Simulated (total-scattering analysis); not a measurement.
# Amorphous Si: neighbours and angles

Amorphous Si at 300 K, in a periodic box of 500 atoms; classical molecular dynamics, modified Tersoff potential (Kumagai, Izumi, Hara and Sakai, Comput. Mater. Sci. 39, 457 (2007)). The density is 2.43 g/cm³. All curves are averages over 8.0 ps. How it was made: 500 atoms placed at random at 2.4 g/cm³, melted at 2600 K for 8 ps, cooled at 100 K/ps. So fast a quench leaves no time for crystals. Simulated quenches are so fast that they leave more atoms with five neighbours, and more rings of five, than real amorphous material has.

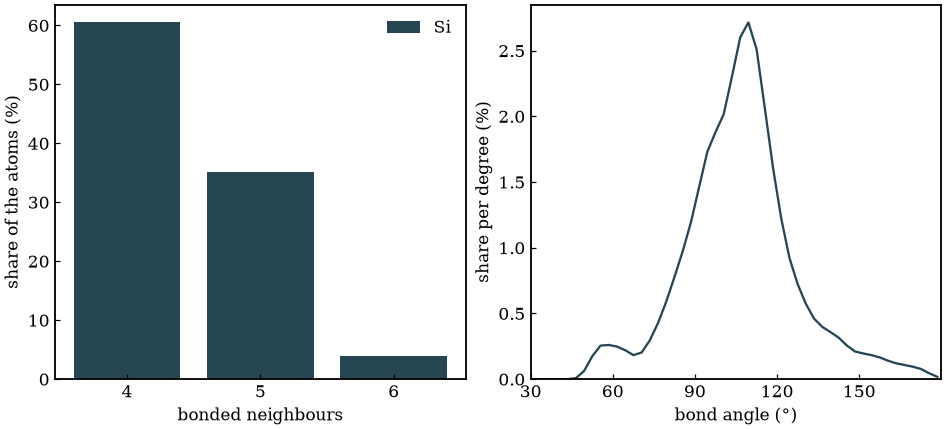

Two atoms count as bonded up to 2.94 Å for Si–Si, the first minimum of their pair function. 60 % of the Si atoms have four neighbours (4.43 on average). The angle between two bonds at an atom is most often about 109°, near the 109.5° of a regular tetrahedron. Of the rings in the network, those of five are the most common (45 %).

Cost of the run (LAMMPS, dynamics of 45136 steps in all, Si, 500 atoms): 2.3 min of wall time on 1 thread of AMD EPYC 7B13 (Zen 3), shared host.
